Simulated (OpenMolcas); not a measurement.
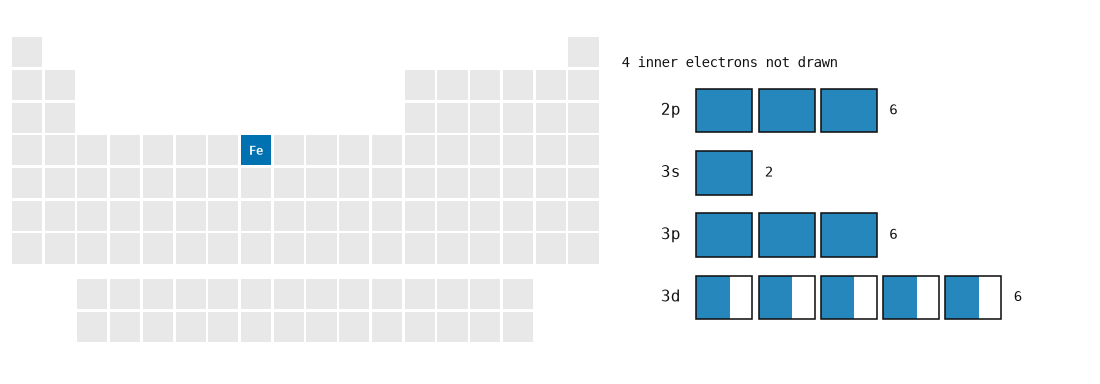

Left, the place of iron in the periodic table; right, the outer shells of the leading configuration of the lowest level: a box for each of the 2l + 1 orbitals, shaded by the share of the shell that is filled, with the electron count at the right.

**Multiconfigurational calculation for Fe²⁺ (part 1 of 2)**

- system: Fe²⁺, among 4 point charges of −1.5 e at 1.87 Å, square (D4h), whose field is part of the energies.
- method: state-averaged CASSCF, active space 6 electrons in the shell 3d, basis ANO-RCC-VDZP, DKH2 scalar Hamiltonian, spin-orbit coupling by RASSI with atomic mean-field integrals (OpenMolcas)

**Input**
```
&GATEWAY
Coord
1

Fe 0.0 0.0 0.0
Basis=ANO-RCC-VDZP
Group=XYZ
NoMove
AngMom=0.0 0.0 0.0
AMFI
XField
2 Angstrom 0
1.870000 0.000000 0.000000 -1.500000
0.000000 1.870000 0.000000 -1.500000
&SEWARD
&RASSCF
FileOrb=start.orb
Symmetry=1
Spin=5
nActEl=6 0 0
Inactive=3 6
Ras2=5 0
CIRoot=5 5 1
SDav=5
CIMx=300
Iter=120 100
PrWF=0.3
OrbListing=Nothing
MaxOrb=0
>>> COPY $Project.JobIph JOB001
&RASSCF
FileOrb=start.orb
Symmetry=1
Spin=3
nActEl=6 0 0
Inactive=3 6
Ras2=5 0
CIRoot=45 45 1
SDav=45
CIMx=300
Iter=120 100
PrWF=0.3
OrbListing=Nothing
MaxOrb=0
>>> COPY $Project.JobIph JOB002
&RASSCF
FileOrb=start.orb
Symmetry=1
Spin=1
nActEl=6 0 0
Inactive=3 6
Ras2=5 0
CIRoot=50 50 1
SDav=50
CIMx=300
Iter=120 100
PrWF=0.3
OrbListing=Nothing
MaxOrb=0
>>> COPY $Project.JobIph JOB003
&RASSI
NrOfJobIphs=3 5 45 50
1 2 3 4 5
1 2 3 4 5 6 7 8 9 10 11 12 13 14 15 16 17 18 19 20 21 22 23 24 25 26 27
28 29 30 31 32 33 34 35 36 37 38 39 40 41 42 43 44 45
1 2 3 4 5 6 7 8 9 10 11 12 13 14 15 16 17 18 19 20 21 22 23 24 25 26 27
28 29 30 31 32 33 34 35 36 37 38 39 40 41 42 43 44 45 46 47 48 49 50
IphNames
JOB001
JOB002
JOB003
EJob
SpinOrbit
DIPRint=1.0
SOCoupling=1000.0
Subsets=2
Property=9
'ANGMOM' 1 'ANGMOM' 2 'ANGMOM' 3 'MLTPL  1' 1 'MLTPL  1' 2 'MLTPL  1' 3
'AMFI' 1 'AMFI' 2 'AMFI' 3
SOProperty=3
'ANGMOM' 1 'ANGMOM' 2 'ANGMOM' 3
```

The file start.orb holds starting orbitals from an earlier step. A driver script formed the levels outside the program, from RASSI's spin-orbit matrix and the active-space energies, averaged over the components of each term or state.

Hardware: 1 CPU thread, shared host.

**The program's output (extracts)**
```
--- SEWARD ---
Basis set label: FE.ANO-RCC...5S4P2D1F.

      Electronic valence basis set:
      ------------------
      Associated Effective Charge  26.000000 au
      Associated Actual Charge     26.000000 au
      Nuclear Model: Point charge

      Shell  nPrim  nBasis  Cartesian Spherical Contaminant
         s      21       5        X
         p      15       4        X
         d      10       2                 X
         f       6       1                 X
                  Relativistic Douglas-Kroll-Hess integrals:
                    - DKH order of Hamiltonian: 2
                    - DKH order of Properties : 0
                  Atomic mean-field integrals
--- RASSCF ---
Wave function specifications:
      -----------------------------

      Number of closed shell electrons          18
      Number of electrons in active shells       6
      Max number of holes in RAS1 space          0
      Max nr of electrons in RAS3 space          0
      Number of inactive orbitals                9
      Number of active orbitals                  5
      Number of secondary orbitals              20
      Spin quantum number                      2.0
      State symmetry                             1
Orbital specifications:
      -----------------------

      Symmetry species                           1   2
                                                ag  au
      Frozen orbitals                            0   0
      Inactive orbitals                          3   6
      Active orbitals                            5   0
      RAS1 orbitals                              0   0
      RAS2 orbitals                              5   0
      RAS3 orbitals                              0   0
      Secondary orbitals                         7  13
      Deleted orbitals                           0   0
      Number of basis functions                 15  19
      Number of CSFs                             5
      Number of root(s) required                 5
      Iter CI   SX   CI       RASSCF       Energy    max ROT     max BLB   max BLB  Level Ln srch  Step   QN
          iter iter root      energy       change     param      element    value   shift minimum  type update
 Nr of preliminary CI iterations:   1
      Total energies have been shifted. Add                -1000.00 au
        1   1    7    0  -273.87865541    0.00E+00   1.04E-01*   8  15 1  2.26E-01*  0.26   0.00    SX    NO
        2   1    7    0  -273.92233118   -4.37E-02* -6.13E-02    6  12 2  1.48E-01*  0.42   0.00    SX    NO
        3   1    7    0  -273.93486069   -1.25E-02*  2.47E-02    4  10 2 -7.01E-02*  0.31   0.00    SX    NO
        4   1    7    0  -273.93837976   -3.52E-03* -2.31E-02    6  12 2  4.22E-02*  0.37   0.00    SX    NO
        5   1    7    0  -273.93968396   -1.30E-03*  5.00E-03    5  11 2 -2.71E-02*  0.33   0.68    QN   YES
        6   1    6    0  -273.94029093   -6.07E-04*  7.90E-03    6   9 1 -4.63E-03*  0.34   1.20    QN   YES
        7   1    6    0  -273.94037963   -8.87E-05*  4.56E-03    6   9 1 -2.19E-03*  0.34   1.58    LS   YES
        8   1    6    0  -273.94039351   -1.39E-05* -1.73E-03    5  11 2  2.82E-03*  0.34   1.01    QN   YES
        9   1    6    0  -273.94040149   -7.97E-06*  4.10E-04    4  10 2  5.74E-04*  0.34   1.26    QN   YES
       10   1    5    0  -273.94040190   -4.11E-07* -2.90E-05    7  14 1  5.38E-05   0.34   1.04    QN   YES
       11   1    4    0  -273.94040190   -7.36E-09   1.78E-05    7  14 1  2.07E-05   0.34   1.45    QN   YES
      Convergence after 11 iterations
       12   1    4    0  -273.94040191   -9.31E-10   1.78E-05    8  15 1  1.37E-06   0.34   1.45    QN   YES
      Natural orbitals and occupation numbers for root  1
      sym 1:   1.000000   1.000000   2.000000   1.000000   1.000000
      Natural orbitals and occupation numbers for root  2
      sym 1:   1.000000   2.000000   1.000000   1.000000   1.000000
      Natural orbitals and occupation numbers for root  3
      sym 1:   1.000000   1.000000   1.000000   2.000000   1.000000
::    RASSCF root number  1 Total energy:  -1273.98104308
::    RASSCF root number  2 Total energy:  -1273.95743560
::    RASSCF root number  3 Total energy:  -1273.95743560
::    RASSCF root number  4 Total energy:  -1273.91604794
::    RASSCF root number  5 Total energy:  -1273.89004732
--- RASSCF ---
Wave function specifications:
      -----------------------------

      Number of closed shell electrons          18
      Number of electrons in active shells       6
      Max number of holes in RAS1 space          0
      Max nr of electrons in RAS3 space          0
      Number of inactive orbitals                9
      Number of active orbitals                  5
      Number of secondary orbitals              20
      Spin quantum number                      1.0
      State symmetry                             1
Orbital specifications:
      -----------------------

      Symmetry species                           1   2
                                                ag  au
      Frozen orbitals                            0   0
      Inactive orbitals                          3   6
      Active orbitals                            5   0
      RAS1 orbitals                              0   0
      RAS2 orbitals                              5   0
      RAS3 orbitals                              0   0
      Secondary orbitals                         7  13
      Deleted orbitals                           0   0
      Number of basis functions                 15  19
      Number of CSFs                            45
      Number of root(s) required                45
      Iter CI   SX   CI       RASSCF       Energy    max ROT     max BLB   max BLB  Level Ln srch  Step   QN
          iter iter root      energy       change     param      element    value   shift minimum  type update
 Nr of preliminary CI iterations:   1
      Total energies have been shifted. Add                -1000.00 au
        1   1    7    0  -273.78698484    0.00E+00   1.11E-02    8  15 1 -2.22E-02*  0.33   0.00    SX    NO
        2   1    7    0  -273.78764671   -6.62E-04* -4.67E-03    4  12 2 -2.09E-02*  0.30   0.00    SX    NO
        3   1    7    0  -273.78777563   -1.29E-04* -3.38E-03    6  10 2  8.56E-03*  0.32   0.00    SX    NO
        4   1    6    0  -273.78782279   -4.72E-05* -2.01E-03    4  12 2 -6.90E-03*  0.31   0.00    SX    NO
        5   1    6    0  -273.78784190   -1.91E-05* -8.56E-04    4  12 2  4.18E-03*  0.31   0.60    QN   YES
        6   1    5    0  -273.78785634   -1.44E-05*  1.84E-04    6   9 1 -1.34E-04*  0.31   1.01    QN   YES
        7   1    5    0  -273.78785639   -4.65E-08*  1.97E-04    6   9 1 -7.01E-05   0.31   2.07    LS   YES
        8   1    5    0  -273.78785641   -1.69E-08* -1.68E-05    4  11 1  4.14E-05   0.31   1.00    QN   YES
        9   1    4    0  -273.78785641   -3.06E-09   8.32E-06    4  11 1  7.45E-06   0.31   1.21    QN   YES
      Convergence after  9 iterations
       10   1    4    0  -273.78785641   -1.81E-10   8.32E-06    4  12 2  2.47E-06   0.31   1.21    QN   YES
      Natural orbitals and occupation numbers for root  1
      sym 1:   1.845224   1.000917   1.965029   1.000917   0.187914
      Natural orbitals and occupation numbers for root  2
      sym 1:   1.047553   1.045302   1.868528   1.706230   0.332387
      Natural orbitals and occupation numbers for root  3
      sym 1:   1.706230   1.047553   1.868528   1.045302   0.332387
::    RASSCF root number  1 Total energy:  -1273.87913533
::    RASSCF root number  2 Total energy:  -1273.87703277
::    RASSCF root number  3 Total energy:  -1273.87703277
::    RASSCF root number  4 Total energy:  -1273.87171874
::    RASSCF root number  5 Total energy:  -1273.86866885
::    RASSCF root number  6 Total energy:  -1273.86403181
::    RASSCF root number  7 Total energy:  -1273.86403181
::    RASSCF root number  8 Total energy:  -1273.85825515
::    RASSCF root number  9 Total energy:  -1273.85394757
::    RASSCF root number 10 Total energy:  -1273.85367875
::    RASSCF root number 11 Total energy:  -1273.85367875
::    RASSCF root number 12 Total energy:  -1273.85244140
::    RASSCF root number 13 Total energy:  -1273.84778577
::    RASSCF root number 14 Total energy:  -1273.84778577
::    RASSCF root number 15 Total energy:  -1273.84744200
::    RASSCF root number 16 Total energy:  -1273.83991990
::    RASSCF root number 17 Total energy:  -1273.83991990
::    RASSCF root number 18 Total energy:  -1273.83962788
::    RASSCF root number 19 Total energy:  -1273.83259816
::    RASSCF root number 20 Total energy:  -1273.82251618
::    RASSCF root number 21 Total energy:  -1273.82251618
::    RASSCF root number 22 Total energy:  -1273.81500379
::    RASSCF root number 23 Total energy:  -1273.81185534
::    RASSCF root number 24 Total energy:  -1273.81185534
::    RASSCF root number 25 Total energy:  -1273.80523039
::    RASSCF root number 26 Total energy:  -1273.79225045
::    RASSCF root number 27 Total energy:  -1273.78954122
::    RASSCF root number 28 Total energy:  -1273.78954122
::    RASSCF root number 29 Total energy:  -1273.78696835
::    RASSCF root number 30 Total energy:  -1273.78456411
--- RASSCF ---
Wave function specifications:
      -----------------------------

      Number of closed shell electrons          18
      Number of electrons in active shells       6
      Max number of holes in RAS1 space          0
      Max nr of electrons in RAS3 space          0
      Number of inactive orbitals                9
      Number of active orbitals                  5
      Number of secondary orbitals              20
      Spin quantum number                      0.0
      State symmetry                             1
Orbital specifications:
      -----------------------

      Symmetry species                           1   2
                                                ag  au
      Frozen orbitals                            0   0
      Inactive orbitals                          3   6
      Active orbitals                            5   0
      RAS1 orbitals                              0   0
      RAS2 orbitals                              5   0
      RAS3 orbitals                              0   0
      Secondary orbitals                         7  13
      Deleted orbitals                           0   0
      Number of basis functions                 15  19
      Number of CSFs                            50
      Number of root(s) required                50
      Iter CI   SX   CI       RASSCF       Energy    max ROT     max BLB   max BLB  Level Ln srch  Step   QN
          iter iter root      energy       change     param      element    value   shift minimum  type update
 Nr of preliminary CI iterations:   1
      Total energies have been shifted. Add                -1000.00 au
        1   1    7    0  -273.71201857    0.00E+00   5.68E-03    8  15 1 -9.29E-03*  0.30   0.00    SX    NO
        2   1    7    0  -273.71217843   -1.60E-04* -2.59E-03    4  12 2 -1.07E-02*  0.29   0.00    SX    NO
        3   1    6    0  -273.71221148   -3.30E-05* -1.93E-03    4  12 2  4.74E-03*  0.29   0.00    SX    NO
        4   1    6    0  -273.71222455   -1.31E-05* -1.20E-03    4  12 2 -3.85E-03*  0.29   0.00    SX    NO
        5   1    6    0  -273.71223036   -5.80E-06* -4.83E-04    4  12 2  2.46E-03*  0.29   0.60    LS   YES
        6   1    5    0  -273.71223534   -4.98E-06* -1.64E-04    6   9 1 -1.15E-04*  0.29   1.00    QN   YES
        7   1    5    0  -273.71223538   -3.64E-08* -1.45E-04    6   9 1 -5.91E-05   0.29   1.88    LS   YES
        8   1    4    0  -273.71223539   -1.03E-08* -2.08E-05    4  12 2  2.93E-05   0.29   1.00    QN   YES
        9   1    4    0  -273.71223539   -2.02E-09  -1.15E-05    4  12 2  1.18E-05   0.29   1.59    QN   YES
      Convergence after  9 iterations
       10   1    4    0  -273.71223539   -3.33E-10  -1.15E-05    6  10 1  6.55E-07   0.29   1.59    QN   YES
      Natural orbitals and occupation numbers for root  1
      sym 1:   0.539381   1.007206   1.972255   1.007206   1.473952
      Natural orbitals and occupation numbers for root  2
      sym 1:   0.642309   1.006455   1.985218   1.006455   1.359562
      Natural orbitals and occupation numbers for root  3
      sym 1:   0.308076   1.726781   1.125460   1.097148   1.742534
::    RASSCF root number  1 Total energy:  -1273.83256297
::    RASSCF root number  2 Total energy:  -1273.83175019
::    RASSCF root number  3 Total energy:  -1273.82029362
::    RASSCF root number  4 Total energy:  -1273.82029362
::    RASSCF root number  5 Total energy:  -1273.81778115
::    RASSCF root number  6 Total energy:  -1273.81073631
::    RASSCF root number  7 Total energy:  -1273.81073631
::    RASSCF root number  8 Total energy:  -1273.81029921
::    RASSCF root number  9 Total energy:  -1273.80643214
::    RASSCF root number 10 Total energy:  -1273.80543772
::    RASSCF root number 11 Total energy:  -1273.79891673
::    RASSCF root number 12 Total energy:  -1273.79891673
::    RASSCF root number 13 Total energy:  -1273.79710312
::    RASSCF root number 14 Total energy:  -1273.79422836
::    RASSCF root number 15 Total energy:  -1273.79422836
::    RASSCF root number 16 Total energy:  -1273.79318876
::    RASSCF root number 17 Total energy:  -1273.78953768
::    RASSCF root number 18 Total energy:  -1273.77845644
::    RASSCF root number 19 Total energy:  -1273.77838465
::    RASSCF root number 20 Total energy:  -1273.77261554
::    RASSCF root number 21 Total energy:  -1273.76900821
::    RASSCF root number 22 Total energy:  -1273.76826334
::    RASSCF root number 23 Total energy:  -1273.76826334
::    RASSCF root number 24 Total energy:  -1273.76800787
::    RASSCF root number 25 Total energy:  -1273.75851391
::    RASSCF root number 26 Total energy:  -1273.75155679
::    RASSCF root number 27 Total energy:  -1273.75155679
::    RASSCF root number 28 Total energy:  -1273.74357783
::    RASSCF root number 29 Total energy:  -1273.74357783
::    RASSCF root number 30 Total energy:  -1273.71367788
```

(Continued in part 2.) Outcome of the run: converged.

The OpenMolcas run behind this took 18 s (wall time) on one thread (processor not recorded).
